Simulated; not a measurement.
# Geometry relaxation, with input and output: CH4BNSi

CH4BNSi, computed with RKS PBE0-D4/def2-TZVP.

Figures and captions count atoms from 1; the log counts them from 0 in places.

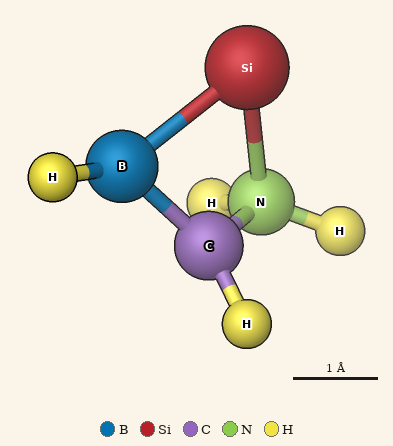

Fig. 1: The input geometry (ball-and-stick view, seen at a tilt). Bond lengths as drawn: B–C 1.49 Å, B–H 1.21 Å, B–Si 1.96 Å, C–H 1.11 Å, C–N 1.47 Å, H–N 1.03 Å and N–Si 2.04 Å.

Key numbers

| quantity | value |
| --- | --- |
| outcome | converged |
| total energy | −11138.0692 eV |
| mean-field energy | −11137.9266 eV |
| dispersion energy | −0.1426 eV |
| SCF solution under orbital rotations | stable |
| largest force (length of the vector) at the end | 0.003 eV/Å |
| dipole moment | 4.00 D |
| hardware | 2 threads of Arm Neoverse V1, 23 GiB of memory available, shared host |
| wall time | 22 s (CPU time 42 s) |
| peak memory | 0.29 GiB |

Input
```yaml
crystal:
  periodic: [false, false, false]
  atoms:
    - {symbol: B, position_ang: [0.925229, 0.131620, 1.050818]}
    - {symbol: Si, position_ang: [-0.941395, -0.388479, 1.351889]}
    - {symbol: C, position_ang: [0.254401, 0.491780, -0.233842]}
    - {symbol: N, position_ang: [-0.661864, -0.570241, -0.658110]}
    - {symbol: H, position_ang: [0.224715, 1.405980, -0.859672]}
    - {symbol: H, position_ang: [1.839332, 0.661267, 1.640022]}
    - {symbol: H, position_ang: [-1.430954, -0.306729, -1.292516]}
    - {symbol: H, position_ang: [-0.209464, -1.425197, -0.998591]}
basis:
  gaussian: {orbitals: def2-TZVP}
hamiltonian: {xc: pbe0, dispersion: d4}
relax: {f_tol: 0.005, max_steps: 200}
```

Command:
```bash
dft run in.yaml --threads 2 --pin off --events-out ev --progress --plain --max-ram 4352MiB
```

The program's output
```
Functional definition: PBE0
  name "PBE0"
  cite "Adamo & Barone, J. Chem. Phys. 110, 6158 (1999) doi:10.1063/1.478522"
  cite "Perdew, Burke & Ernzerhof, Phys. Rev. Lett. 77, 3865 (1996) doi:10.1103/PhysRevLett.77.3865"
  parent pbe
  parameter a = 0.25
  parameter kappa = 0.804
  parameter beta = 0.06672455060314922
  exchange = (1 - a)*pbe_x(kappa = kappa, mu = beta*pi^2/3) + a*exact_x
  correlation = pbe_c(beta = beta)
948 factors; their error is unknown
mean field evaluation 1: about -11128.3417 eV, gradient 6.1e1 eV
mean field evaluation 2: about -11102.7037 eV, gradient 1.1e2 eV
mean field evaluation 4: about -11137.6308 eV, gradient 8.9e0 eV
mean field evaluation 8: about -11137.8480 eV, gradient 1.2e-1 eV
mean field evaluation 16: about -11137.8755 eV, gradient 5.2e-4 eV
mean field -11137.87552210 eV, -409.3093759140 hartree, gradient 3.6e-5 eV, S^2 0.000000; 0 other end points of the search recorded, 0 dependent functions left out
the calculation of the forces begins
reference -11137.87555078 eV, -409.3093769680 hartree; 18, 18 occupied and 136, 136 virtual orbitals, 948 factors
relax step   1: F+E_penalty+E_count = -11138.01835054 eV  Δ(F+E_penalty+E_count) = +0.000e0 eV  max|allowed force component| = 6.190e-1 eV/Å  Δτ_max = 0.0000 Å  (30 SCF iters, accepted)
these checks for a lower state are left out or cut short: starts, cluster_reference, orbital_swaps, neighbouring_geometries, increment
948 factors; their error is unknown
mean field -11137.91612966 eV, -409.3108682142 hartree, gradient 1.1e-5 eV, S^2 0.000000; 0 other end points of the search recorded, 0 dependent functions left out
the calculation of the forces begins
reference -11137.91615824 eV, -409.3108692645 hartree; 18, 18 occupied and 136, 136 virtual orbitals, 948 factors
relax step   2: F+E_penalty+E_count = -11138.05889614 eV  Δ(F+E_penalty+E_count) = -4.055e-2 eV  max|allowed force component| = 3.775e-1 eV/Å  Δτ_max = 0.0252 Å  (34 SCF iters, accepted)
these checks for a lower state are left out or cut short: starts, cluster_reference, orbital_swaps, neighbouring_geometries, increment
948 factors; their error is unknown
mean field evaluation 32: about -11137.9260 eV, gradient 1.0e-5 eV
mean field -11137.92601093 eV, -409.3112313444 hartree, gradient 1.0e-5 eV, S^2 0.000000; 0 other end points of the search recorded, 0 dependent functions left out
the calculation of the forces begins
reference -11137.92603946 eV, -409.3112323926 hartree; 18, 18 occupied and 136, 136 virtual orbitals, 948 factors
relax step   3: F+E_penalty+E_count = -11138.06863187 eV  Δ(F+E_penalty+E_count) = -9.736e-3 eV  max|allowed force component| = 4.697e-2 eV/Å  Δτ_max = 0.0268 Å  (34 SCF iters, accepted)
these checks for a lower state are left out or cut short: starts, cluster_reference, orbital_swaps, neighbouring_geometries, increment
948 factors; their error is unknown
mean field -11137.92644564 eV, -409.3112473197 hartree, gradient 1.0e-5 eV, S^2 0.000000; 0 other end points of the search recorded, 0 dependent functions left out
the calculation of the forces begins
reference -11137.92647418 eV, -409.3112483683 hartree; 18, 18 occupied and 136, 136 virtual orbitals, 948 factors
relax step   4: F+E_penalty+E_count = -11138.06903331 eV  Δ(F+E_penalty+E_count) = -4.014e-4 eV  max|allowed force component| = 3.264e-2 eV/Å  Δτ_max = 0.0060 Å  (35 SCF iters, accepted)
these checks for a lower state are left out or cut short: starts, cluster_reference, orbital_swaps, neighbouring_geometries, increment
948 factors; their error is unknown
mean field -11137.92655798 eV, -409.3112514479 hartree, gradient 1.0e-5 eV, S^2 0.000000; 0 other end points of the search recorded, 0 dependent functions left out
the calculation of the forces begins
reference -11137.92658652 eV, -409.3112524969 hartree; 18, 18 occupied and 136, 136 virtual orbitals, 948 factors
relax step   5: F+E_penalty+E_count = -11138.06913383 eV  Δ(F+E_penalty+E_count) = -1.005e-4 eV  max|allowed force component| = 1.625e-2 eV/Å  Δτ_max = 0.0029 Å  (35 SCF iters, accepted)
these checks for a lower state are left out or cut short: starts, cluster_reference, orbital_swaps, neighbouring_geometries, increment
948 factors; their error is unknown
mean field -11137.92656426 eV, -409.3112516788 hartree, gradient 1.0e-5 eV, S^2 0.000000; 0 other end points of the search recorded, 0 dependent functions left out
the calculation of the forces begins
reference -11137.92659281 eV, -409.3112527279 hartree; 18, 18 occupied and 136, 136 virtual orbitals, 948 factors
relax step   6: F+E_penalty+E_count = -11138.06914376 eV  Δ(F+E_penalty+E_count) = -9.922e-6 eV  max|allowed force component| = 2.312e-3 eV/Å  Δτ_max = 0.0008 Å  (35 SCF iters, accepted)
948 factors; their error is unknown
mean field evaluation 64: about -11137.3259 eV, gradient 1.3e1 eV
```

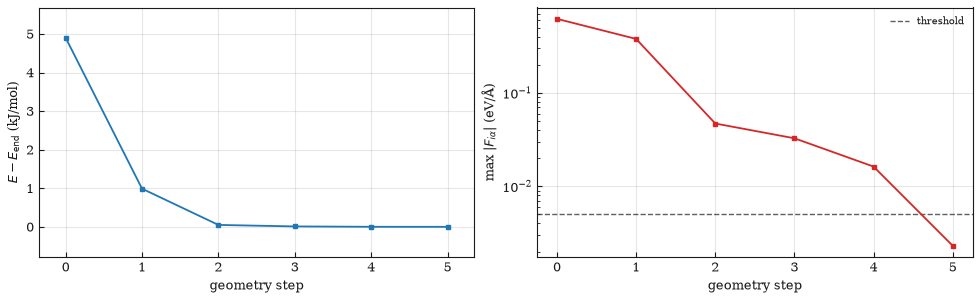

Fig. 2: Progress of the relaxation, step by step (the first geometry is step 0 here and step 1 in the log).

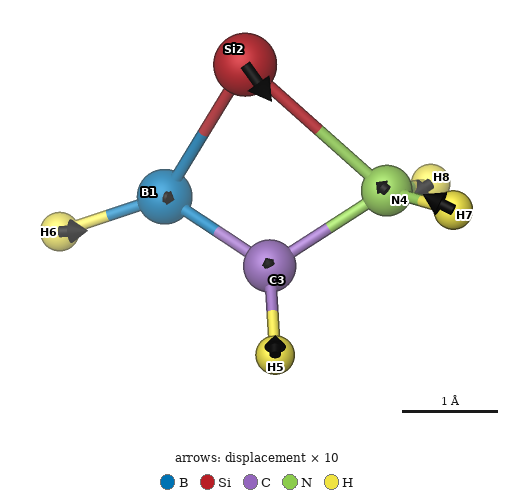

Fig. 3: The starting structure with the displacements as black arrows, magnified 10 times (ball-and-stick view, seen at a tilt). The two geometries are laid on each other by the best rigid fit. After 5 geometry steps the energy has fallen by 4.90 kJ/mol. The largest force component goes from 0.62 to 0.0023 eV/Å. The largest move after the best rigid fit is that of Si2, 0.048 Å. Largest moves by element: Si 0.048 Å, H 0.037 Å, N 0.015 Å, B 0.011 Å, C 0.010 Å. Distances before and after: Si2–N4 2.037 → 1.978 Å, B1–H6 1.210 → 1.188 Å, C3–H5 1.108 → 1.089 Å, B1–Si2 1.961 → 1.942 Å. (Atoms are counted from 1 in the order of the input.)

```
mean field -11137.92656426 eV, -409.3112516788 hartree, gradient 1.0e-5 eV, S^2 0.000000; 1 other end points of the search recorded, 0 dependent functions left out
the calculation of the forces begins
reference -11137.92659281 eV, -409.3112527279 hartree; 18, 18 occupied and 136, 136 virtual orbitals, 948 factors
Total energy: -11138.06917230 eV, -409.3164924277 hartree
Atom 0 at     0.919551     0.130923     1.040940 Å, force    -0.001043     0.000586    -0.000505 eV/Å
Atom 1 at    -0.935534    -0.378228     1.305111 Å, force     0.000590    -0.001006     0.000078 eV/Å
Atom 2 at     0.250362     0.490149    -0.224974 Å, force     0.002312     0.000821     0.000712 eV/Å
Atom 3 at    -0.657934    -0.572823    -0.643784 Å, force    -0.001658     0.000295     0.001695 eV/Å
Atom 4 at     0.226222     1.383570    -0.846765 Å, force    -0.000466    -0.000971    -0.000681 eV/Å
Atom 5 at     1.817569     0.653317     1.618162 Å, force     0.000179     0.000160     0.000414 eV/Å
Atom 6 at    -1.420250    -0.304959    -1.257263 Å, force     0.000267     0.000142    -0.001060 eV/Å
Atom 7 at    -0.199987    -1.401948    -0.991429 Å, force    -0.000181    -0.000027    -0.000654 eV/Å
Dipole moment:    -0.194908    -0.216072    -0.780635 e Å
```

Trajectory as extended XYZ (Å, eV, eV/Å), 6 frames, from step=1 to step=6
```
8
Properties=species:S:1:pos:R:3:forces:R:3 step=1 energy=-11138.01835
B     0.9252    0.1316    1.0508   -0.1450   0.2412  -0.1615
Si   -0.9414   -0.3885    1.3519    0.4003   0.1191  -0.5821
C     0.2544    0.4918   -0.2338   -0.1113   0.0961   0.1129
N    -0.6619   -0.5702   -0.6581   -0.0861  -0.2482  -0.1800
H     0.2247    1.4060   -0.8597    0.0331  -0.5245   0.3489
H     1.8393    0.6613    1.6400   -0.3605  -0.2004  -0.2551
H    -1.4310   -0.3067   -1.2925    0.5243  -0.1022   0.4725
H    -0.2095   -1.4252   -0.9986   -0.2546   0.6190   0.2445
8
Properties=species:S:1:pos:R:3:forces:R:3 step=2 energy=-11138.05890
B     0.9191    0.1313    1.0440   -0.0764   0.0859  -0.0594
Si   -0.9373   -0.3871    1.3368    0.2107   0.0699  -0.3775
C     0.2520    0.4894   -0.2303   -0.0586  -0.0151   0.1257
N    -0.6590   -0.5696   -0.6512   -0.0569  -0.0837   0.0505
H     0.2288    1.3890   -0.8527    0.0098  -0.1463   0.1079
H     1.8216    0.6583    1.6224   -0.0990  -0.0616  -0.0694
H    -1.4196   -0.3033   -1.2743    0.1273  -0.0117   0.1419
H    -0.2057   -1.4080   -0.9947   -0.0571   0.1626   0.0804
8
Properties=species:S:1:pos:R:3:forces:R:3 step=3 energy=-11138.06863
B     0.9191    0.1320    1.0400    0.0081  -0.0237   0.0057
Si   -0.9316   -0.3839    1.3108   -0.0105   0.0175  -0.0470
C     0.2513    0.4874   -0.2270    0.0156   0.0272   0.0406
N    -0.6584   -0.5703   -0.6460   -0.0131  -0.0467   0.0436
H     0.2290    1.3821   -0.8453   -0.0072   0.0253  -0.0239
H     1.8140    0.6576    1.6178    0.0152   0.0054   0.0048
H    -1.4182   -0.3016   -1.2612   -0.0259   0.0110  -0.0053
H    -0.2050   -1.4031   -0.9890    0.0179  -0.0159  -0.0186
8
Properties=species:S:1:pos:R:3:forces:R:3 step=4 energy=-11138.06903
B     0.9195    0.1306    1.0397    0.0081  -0.0040   0.0138
Si   -0.9338   -0.3799    1.3069   -0.0131   0.0021  -0.0100
C     0.2496    0.4894   -0.2254    0.0286   0.0302   0.0042
N    -0.6579   -0.5715   -0.6448   -0.0184  -0.0326   0.0074
H     0.2274    1.3840   -0.8455   -0.0085  -0.0008  -0.0055
H     1.8161    0.6544    1.6176    0.0060   0.0006  -0.0005
H    -1.4194   -0.3042   -1.2594   -0.0061   0.0029   0.0001
H    -0.2015   -1.4028   -0.9890    0.0035   0.0018  -0.0096
8
Properties=species:S:1:pos:R:3:forces:R:3 step=5 energy=-11138.06913
B     0.9196    0.1310    1.0408    0.0013  -0.0020  -0.0004
Si   -0.9351   -0.3782    1.3049   -0.0053  -0.0017   0.0043
C     0.2502    0.4899   -0.2252    0.0110   0.0163   0.0004
N    -0.6579   -0.5726   -0.6441   -0.0055  -0.0100   0.0004
H     0.2262    1.3840   -0.8462   -0.0018  -0.0058  -0.0007
H     1.8176    0.6534    1.6183   -0.0014  -0.0001  -0.0017
H    -1.4203   -0.3050   -1.2577    0.0023   0.0007   0.0003
H    -0.2003   -1.4024   -0.9908   -0.0006   0.0026  -0.0026
8
Properties=species:S:1:pos:R:3:forces:R:3 step=6 energy=-11138.06914
B     0.9196    0.1309    1.0409   -0.0010   0.0006  -0.0005
Si   -0.9355   -0.3782    1.3051    0.0006  -0.0010   0.0001
C     0.2504    0.4901   -0.2250    0.0023   0.0008   0.0007
N    -0.6579   -0.5728   -0.6438   -0.0017   0.0003   0.0017
H     0.2262    1.3836   -0.8468   -0.0005  -0.0010  -0.0007
H     1.8176    0.6533    1.6182    0.0002   0.0002   0.0004
H    -1.4203   -0.3050   -1.2573    0.0003   0.0001  -0.0011
H    -0.2000   -1.4019   -0.9914   -0.0002   0.0000  -0.0007
```

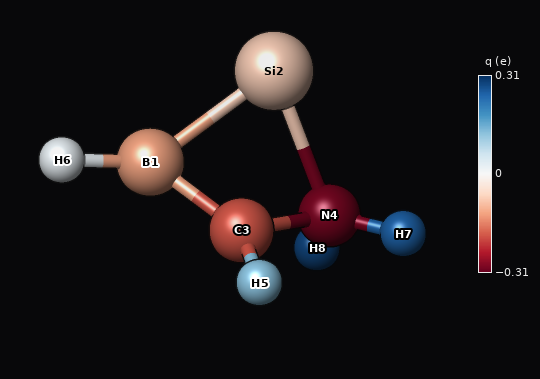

Fig. 4: Mulliken charges, as the colour of each atom (ball-and-stick view, seen at a tilt; atoms are numbered from 1 in the order of the input). By element: B −0.12, Si −0.07, C −0.19, N −0.29 and H +0.02 to +0.28 e.
